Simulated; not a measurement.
Single-point calculation, with input and output: MnO2 (part 1 of 2)

MnO2 (Pnma, 12 atoms in the cell), computed with DFT, PBE, plane waves, PAW, spin-polarised.

The structure derives from an entry of the Crystallography Open Database.

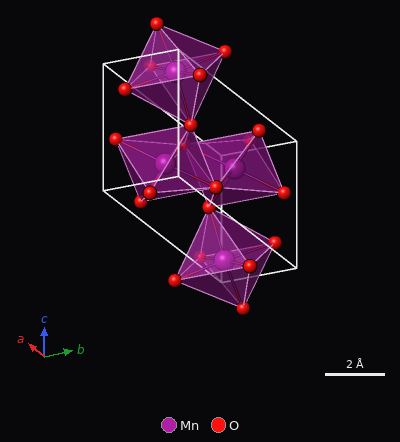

**Figure 1.** The structure (polyhedral view of the cell of the calculation, seen at an oblique angle; polyhedra are completed across the faces of the cell).

**Input**
```yaml
crystal:
  lattice:
    - [9.1093135408, 0.0, 0.0]
    - [0.0, 2.8708607861, 0.0]
    - [0.0, 0.0, 4.7107679721]
  atoms:
    - { symbol: Mn, position: [0.1350936026, 0.25, 0.0504643108], spin: 2.68 }
    - { symbol: Mn, position: [0.3649063974, 0.75, 0.5504643108], spin: 2.68 }
    - { symbol: Mn, position: [0.6350936026, 0.25, 0.4495356892], spin: 2.68 }
    - { symbol: Mn, position: [0.8649063974, 0.75, 0.9495356892], spin: 2.68 }
    - { symbol: O, position: [0.976038751, 0.25, 0.7872652961] }
    - { symbol: O, position: [0.523961249, 0.75, 0.2872652961] }
    - { symbol: O, position: [0.476038751, 0.25, 0.7127347039] }
    - { symbol: O, position: [0.023961249, 0.75, 0.2127347039] }
    - { symbol: O, position: [0.2644810795, 0.25, 0.3745146039], spin: 0.13 }
    - { symbol: O, position: [0.2355189205, 0.75, 0.8745146039], spin: 0.13 }
    - { symbol: O, position: [0.7644810795, 0.25, 0.1254853961], spin: 0.13 }
    - { symbol: O, position: [0.7355189205, 0.75, 0.6254853961], spin: 0.13 }
basis:
  ecutwfc: 420
kpoints:
  mp_grid: { grid: [1, 4, 3] }
hamiltonian:
  xc: pbe
scf:
  occupations: { method: gaussian, width: 0.02 }
  mixing: { algorithm: broyden, beta: 0.1, ndim: 8 }
output:
  forces: true
  eigenvalues: true
  stress: true
magnetization:
  spin_polarized: true
```

Run as:
```bash
dft run input.yaml --threads 1 --pin off --max-ram 2560MiB --backend cpu --events-out ev --progress --plain --runs-dir out
```

**The program's output**
```
Engine: dft, x86_64-unknown-linux-gnu
Pseudopotentials: kind: paw
Pseudopotential: Mn, paw, valence charge 15, recommended cutoff 420 eV (normal), Mn.paw
Pseudopotential: O, paw, valence charge 6, recommended cutoff 420 eV (normal), O.paw
Functional definition: PBE
  parameter kappa = 0.804
  parameter beta = 0.06672455060314922
  exchange = pbe_x(kappa = kappa, mu = beta*pi^2/3)
  correlation = pbe_c(beta = beta)
Crystal: 12 atoms, lattice volume = 123.194 Å³
Basis set: ecut = 420 eV, 2413 PW (Γ), exchange–correlation on 128×40×64 points (8 copies of the dense FFT grid, shifted against one another)
Bands: 72, of which v1, the nominal top of the filled ones, is band 54 counted from 1 (53 counted from 0)
Symmetry: 8 space group operations
Space group: Pnma (ITA 62), of the structure as read, at distance tolerance 5.0e-5 Å
Magnetic group: BNS 62.441 (UNI 539), of the structure as read, at distance tolerance 5.0e-5 Å
k-points: 6 of 12
Non-local potential: Mn, projectors of the file, l = 0: 3, l = 1: 2, l = 2: 3, l = 3: 1
Non-local potential: O, projectors of the file, l = 0: 2, l = 1: 2, l = 2: 1
PAW form: soft (Blöchl's): semilocal exchange-correlation on the pseudo side does not see the compensation charge
PAW one-centre angular grid: Mn, 590 points (default); XC on 64 Gauss nodes
PAW one-centre angular grid: O, 110 points (default); XC on 64 Gauss nodes
Initial density: superposition of atomic densities (chi_scale 0.1, normalization cell, long waves kept (reshape's long-wave potential 0.05 eV rms))
Starting moments: Σ|m| = 11.24 μB on 8 of 12 sites
Initial wavefunctions: pseudopotential atomic-orbital guess
Functional: x = pbe(κ = 0.804, μ = 0.2195149727645171), c = pbe(β = 0.06672455060314922)
SCF iter   1: F=—  HF=-20128.876943 eV  |F-HF|=—  |Δ(HF+E_count)|=         —  Δρ=9.63e-2 (↑9.63e-2 ↓4.36e-2)  dr2=1.87e1  dr2_m=2.25e0  M=12.000 μB ∫|m|=12.285 μB  β_m=0.40  ethr=3.10e-3  ⟨swp⟩=6.7  Hψ=2994  notcnv=0  defer=6
Mixer restart at iter 1: flushing history
preconditioner: auto → Resta (q_TF=auto, 2.669 Å⁻¹)  ε∞=8.7  [insulator: Δε(μ)=0.104 eV  Ē_g=10.518 eV  σ=0.020 eV  W_gap=1.00  n_scr=44 (ndim 8)  ℏωp=29.2 eV  f_vac=0.038  D(μ)=0.01/eV (n_scr^D=0)  ε∞_Penn≈8.7]
spin=Collinear: Resta preconditioning applied to the charge; magnetization (m = ρ↑ − ρ↓) channel mixes plain (no charge-response kernel on spin).
SCF iter   2: F=—  HF=-20129.181744 eV  |F-HF|=—  |Δ(HF+E_count)|=   3.05e-1  Δρ=6.86e-2 (↑6.86e-2 ↓3.61e-2)  dr2=1.25e1  dr2_m=8.19e-1  M=12.000 μB ∫|m|=12.289 μB  β_m=0.40  ethr=3.10e-3  ⟨swp⟩=2.0  Hψ=1118  notcnv=0  defer=92  κ⁻¹=1.0e0(r=1)
SCF iter   3: F=—  HF=-20129.987716 eV  |F-HF|=—  |Δ(HF+E_count)|=   8.06e-1  Δρ=2.97e-2 (↑2.19e-2 ↓2.97e-2)  dr2=2.00e0  dr2_m=3.74e-1  M=12.000 μB ∫|m|=12.267 μB  β_m=0.40  ethr=3.10e-3  ⟨swp⟩=3.1  Hψ=1714  notcnv=0  defer=93  κ⁻¹=1.3e-3(r=2)
SCF iter   4: F=—  HF=-20132.780672 eV  |F-HF|=—  |Δ(HF+E_count)|=    2.79e0  Δρ=1.83e-2 (↑1.53e-2 ↓1.83e-2)  dr2=1.23e0  dr2_m=3.03e-2  M=12.000 μB ∫|m|=12.225 μB  β_m=0.40  ethr=1.86e-3  ⟨swp⟩=2.0  Hψ=1119  notcnv=0  defer=93  κ⁻¹=7.3e-5(r=3)
SCF iter   5: F=—  HF=-20133.132476 eV  |F-HF|=—  |Δ(HF+E_count)|=   3.52e-1  Δρ=1.45e-2 (↑1.32e-2 ↓1.45e-2)  dr2=1.03e0  dr2_m=3.64e-3  M=12.000 μB ∫|m|=12.240 μB  β_m=0.40  ethr=1.14e-3  ⟨swp⟩=2.0  Hψ=987  notcnv=0  defer=93  κ⁻¹=6.0e-5(r=4)
SCF iter   6: F=—  HF=-20134.979687 eV  |F-HF|=—  |Δ(HF+E_count)|=    1.85e0  Δρ=7.92e-3 (↑7.42e-3 ↓7.92e-3)  dr2=2.78e-1  dr2_m=2.52e-2  M=12.000 μB ∫|m|=12.295 μB  β_m=0.40  ethr=9.53e-4  ⟨swp⟩=3.0  Hψ=1535  notcnv=0  defer=93  κ⁻¹=3.5e-5(r=5)
SCF iter   7: F=—  HF=-20134.991079 eV  |F-HF|=—  |Δ(HF+E_count)|=   1.14e-2  Δρ=9.04e-3 (↑4.47e-3 ↓9.04e-3)  dr2=1.69e-1  dr2_m=2.17e-2  M=12.000 μB ∫|m|=12.258 μB  β_m=0.40  ethr=2.58e-4  ⟨swp⟩=2.3  Hψ=1605  notcnv=0  defer=93  κ⁻¹=1.5e-5(r=6)
SCF iter   8: F=—  HF=-20135.001544 eV  |F-HF|=—  |Δ(HF+E_count)|=   1.05e-2  Δρ=7.81e-3 (↑4.61e-3 ↓7.81e-3)  dr2=1.28e-1  dr2_m=1.71e-2  M=12.000 μB ∫|m|=12.262 μB  β_m=0.40  ethr=1.56e-4  ⟨swp⟩=2.0  Hψ=987  notcnv=0  defer=93  κ⁻¹=7.9e-6(r=7)
SCF iter   9: F=—  HF=-20135.007339 eV  |F-HF|=—  |Δ(HF+E_count)|=   5.80e-3  Δρ=1.72e-3 (↑1.70e-3 ↓1.72e-3)  dr2=1.19e-2  dr2_m=8.77e-4  M=12.000 μB ∫|m|=12.272 μB  β_m=0.40  ethr=1.19e-4  ⟨swp⟩=2.3  Hψ=1362  notcnv=0  defer=93  κ⁻¹=6.7e-7(r=8)
SCF iter  10: F=—  HF=-20135.007791 eV  |F-HF|=—  |Δ(HF+E_count)|=   4.52e-4  Δρ=1.53e-3 (↑1.53e-3 ↓1.40e-3)  dr2=6.69e-3  dr2_m=6.59e-4  M=12.000 μB ∫|m|=12.273 μB  β_m=0.40  ethr=1.10e-5  ⟨swp⟩=1.5  Hψ=934  notcnv=0  defer=93  κ⁻¹=8.8e-7(r=8)
SCF iter  11: F=—  HF=-20135.007345 eV  |F-HF|=—  |Δ(HF+E_count)|=   4.46e-4  Δρ=1.05e-3 (↑1.05e-3 ↓9.91e-4)  dr2=2.84e-3  dr2_m=1.49e-4  M=12.000 μB ∫|m|=12.284 μB  β_m=0.40  ethr=6.20e-6  ⟨swp⟩=2.1  Hψ=1306  notcnv=0  defer=93  κ⁻¹=3.2e-6(r=8)
SCF iter  12: F=—  HF=-20135.011996 eV  |F-HF|=—  |Δ(HF+E_count)|=   4.65e-3  Δρ=8.89e-4 (↑8.89e-4 ↓8.59e-4)  dr2=1.70e-3  dr2_m=1.61e-4  M=12.000 μB ∫|m|=12.285 μB  β_m=0.40  ethr=2.63e-6  ⟨swp⟩=2.1  Hψ=1334  notcnv=0  defer=93  κ⁻¹=5.6e-6(r=8)
SCF iter  13: F=—  HF=-20135.014944 eV  |F-HF|=—  |Δ(HF+E_count)|=   2.95e-3  Δρ=5.60e-4 (↑4.54e-4 ↓5.60e-4)  dr2=7.30e-4  dr2_m=6.20e-5  M=12.000 μB ∫|m|=12.277 μB  β_m=0.40  ethr=1.57e-6  ⟨swp⟩=2.0  Hψ=1407  notcnv=0  defer=93  κ⁻¹=6.1e-6(r=8)
SCF iter  14: F=—  HF=-20135.014945 eV  |F-HF|=—  |Δ(HF+E_count)|=   9.06e-7  Δρ=5.35e-4 (↑4.26e-4 ↓5.35e-4)  dr2=6.14e-4  dr2_m=4.88e-5  M=12.000 μB ∫|m|=12.277 μB  β_m=0.40  ethr=6.76e-7  ⟨swp⟩=1.0  Hψ=864  notcnv=0  defer=93  κ⁻¹=1.0e-5(r=8)
SCF iter  15: F=—  HF=-20135.015483 eV  |F-HF|=—  |Δ(HF+E_count)|=   5.38e-4  Δρ=2.74e-4 (↑2.74e-4 ↓2.17e-4)  dr2=8.71e-5  dr2_m=2.17e-5  M=12.000 μB ∫|m|=12.278 μB  β_m=0.40  ethr=5.69e-7  ⟨swp⟩=2.0  Hψ=1360  notcnv=0  defer=93  κ⁻¹=2.2e-6(r=8)
SCF iter  16: F=—  HF=-20135.015618 eV  |F-HF|=—  |Δ(HF+E_count)|=   1.35e-4  Δρ=1.93e-4 (↑1.93e-4 ↓1.49e-4)  dr2=4.59e-5  dr2_m=1.20e-5  M=12.000 μB ∫|m|=12.278 μB  β_m=0.40  ethr=8.07e-8  ⟨swp⟩=2.0  Hψ=1251  notcnv=0  defer=93  κ⁻¹=1.6e-5(r=8)
SCF iter  17: F=—  HF=-20135.015637 eV  |F-HF|=—  |Δ(HF+E_count)|=   1.93e-5  Δρ=1.19e-4 (↑1.19e-4 ↓1.19e-4)  dr2=3.03e-5  dr2_m=2.80e-6  M=12.000 μB ∫|m|=12.279 μB  β_m=0.40  ethr=4.25e-8  ⟨swp⟩=2.4  Hψ=1299  notcnv=0  defer=93  κ⁻¹=1.5e-4(r=8)
SCF iter  18: F=—  HF=-20135.015740 eV  |F-HF|=—  |Δ(HF+E_count)|=   1.03e-4  Δρ=7.72e-5 (↑6.97e-5 ↓7.72e-5)  dr2=1.23e-5  dr2_m=3.49e-7  M=12.000 μB ∫|m|=12.279 μB  β_m=0.40  ethr=2.80e-8  ⟨swp⟩=2.0  Hψ=1268  notcnv=0  defer=93  κ⁻¹=4.5e-4(r=8)
SCF iter  19: F=—  HF=-20135.015756 eV  |F-HF|=—  |Δ(HF+E_count)|=   1.62e-5  Δρ=6.60e-5 (↑6.05e-5 ↓6.60e-5)  dr2=7.13e-6  dr2_m=6.33e-7  M=12.000 μB ∫|m|=12.279 μB  β_m=0.40  ethr=1.14e-8  ⟨swp⟩=1.9  Hψ=1062  notcnv=0  defer=93  κ⁻¹=3.8e-5(r=8)
SCF iter  20: F=—  HF=-20135.015773 eV  |F-HF|=—  |Δ(HF+E_count)|=   1.71e-5  Δρ=3.73e-5 (↑3.73e-5 ↓3.20e-5)  dr2=2.07e-6  dr2_m=2.98e-7  M=12.000 μB ∫|m|=12.279 μB  β_m=0.40  ethr=6.60e-9  ⟨swp⟩=2.0  Hψ=1345  notcnv=0  defer=93  κ⁻¹=1.3e-5(r=8)
SCF iter  21: F=—  HF=-20135.015775 eV  |F-HF|=—  |Δ(HF+E_count)|=   1.88e-6  Δρ=3.23e-5 (↑3.23e-5 ↓2.55e-5)  dr2=1.33e-6  dr2_m=1.87e-7  M=12.000 μB ∫|m|=12.279 μB  β_m=0.40  ethr=1.92e-9  ⟨swp⟩=1.0  Hψ=875  notcnv=0  defer=93  κ⁻¹=1.2e-4(r=8)
SCF iter  22: F=—  HF=-20135.015779 eV  |F-HF|=—  |Δ(HF+E_count)|=   4.13e-6  Δρ=1.88e-5 (↑1.78e-5 ↓1.88e-5)  dr2=7.98e-7  dr2_m=3.90e-8  M=12.000 μB ∫|m|=12.279 μB  β_m=0.40  ethr=1.23e-9  ⟨swp⟩=2.1  Hψ=1377  notcnv=0  defer=93  κ⁻¹=3.9e-6(r=8)
SCF iter  23: F=—  HF=-20135.015780 eV  |F-HF|=—  |Δ(HF+E_count)|=   4.21e-7  Δρ=1.64e-5 (↑1.64e-5 ↓1.57e-5)  dr2=6.22e-7  dr2_m=1.00e-8  M=12.000 μB ∫|m|=12.279 μB  β_m=0.40  ethr=7.39e-10  ⟨swp⟩=1.0  Hψ=864  notcnv=0  defer=93  κ⁻¹=1.6e-4(r=8)
SCF iter  24: F=—  HF=-20135.015782 eV  |F-HF|=—  |Δ(HF+E_count)|=   2.52e-6  Δρ=1.04e-5 (↑9.09e-6 ↓1.04e-5)  dr2=3.63e-7  dr2_m=1.13e-8  M=12.000 μB ∫|m|=12.279 μB  β_m=0.40  ethr=5.76e-10  ⟨swp⟩=2.0  Hψ=1240  notcnv=0  defer=93  κ⁻¹=5.7e-5(r=8)
SCF iter  25: F=—  HF=-20135.015783 eV  |F-HF|=—  |Δ(HF+E_count)|=   8.57e-7  Δρ=7.11e-6 (↑6.92e-6 ↓7.11e-6)  dr2=2.79e-7  dr2_m=4.06e-9  M=12.000 μB ∫|m|=12.279 μB  β_m=0.40  ethr=3.36e-10  ⟨swp⟩=2.5  Hψ=1197  notcnv=0  defer=93  κ⁻¹=3.6e-5(r=8)
SCF iter  26: F=—  HF=-20135.015784 eV  |F-HF|=—  |Δ(HF+E_count)|=   2.22e-7  Δρ=6.40e-6 (↑6.38e-6 ↓6.40e-6)  dr2=1.88e-7  dr2_m=2.00e-9  M=12.000 μB ∫|m|=12.279 μB  β_m=0.40  ethr=2.58e-10  ⟨swp⟩=2.3  Hψ=1212  notcnv=0  defer=93  κ⁻¹=1.8e-4(r=8)
SCF iter  27: F=—  HF=-20135.015783 eV  |F-HF|=—  |Δ(HF+E_count)|=   2.70e-8  Δρ=6.60e-6 (↑6.60e-6 ↓5.54e-6)  dr2=7.99e-8  dr2_m=1.67e-8  M=12.000 μB ∫|m|=12.279 μB  β_m=0.40  ethr=1.74e-10  ⟨swp⟩=2.3  Hψ=1221  notcnv=0  defer=93  κ⁻¹=1.8e-4(r=8)
SCF iter  28: F=-20135.015783 eV  HF=-20135.015783 eV  |F-HF|=2.42e-8  |Δ(HF+E_count)|=   7.16e-9  Δρ=6.02e-6 (↑6.02e-6 ↓4.74e-6)  dr2=6.89e-8  dr2_m=6.66e-9  M=12.000 μB ∫|m|=12.279 μB  ethr=7.40e-11  ⟨swp⟩=10.8  Hψ=3492  notcnv=0
SCF 1 converged in 28 iterations: F = -20135.015783 eV  dr2 = 6.89e-8
  greatest PAW one-centre occupation: 1.000 electrons in one spin orbital (limit 2), on the Mn atom at site 3 (counted from 0), in its partial waves of l = 0
```

Time and hardware: the run behind this (12 atoms in its input) took 13 s of wall time on one thread of Intel Xeon Platinum 8581C (Emerald Rapids), with a peak memory of 0.51 GiB. The host was shared with other jobs. The program was a development build.
